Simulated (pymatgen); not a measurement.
# Which form of K₂CoPbN₆O₁₂?

K₂CoPbN₆O₁₂ is shown here in two structures: cubic Fm3̄ with a = 10.577 Å, and orthorhombic Fmmm with a = 10.474 Å, b = 10.594 Å and c = 10.992 Å; both cells were computed by DFT. Both X-ray powder patterns were calculated from the crystal structure from 0° to 25° for X-rays of 0.7749 Å (kinematic theory, neutral, spherical atoms, B factors of 0.4 to 0.7 Å²). Lines under 1 % of the strongest are left out.

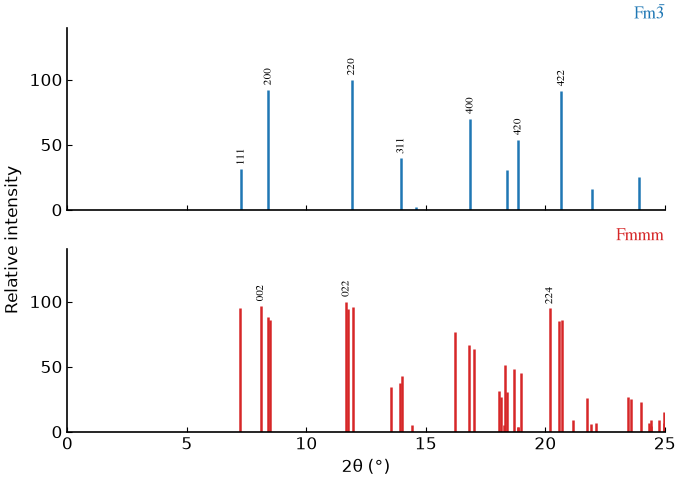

A line at 16.21° (76 %) points to Fmmm: Fm3̄ has none within 0.6° of it. The Fm3̄ form takes 13.4 Å³ an atom, the Fmmm form 13.9 Å³. The simulation doesn't tell which of the two is stable.

Measured cost of the runs behind these results (pymatgen, X-ray powder pattern, K2CoPbN6O12): 2 runs, 1.1 s each, on 1 thread of AMD EPYC 9R45 (Zen 5), shared host.
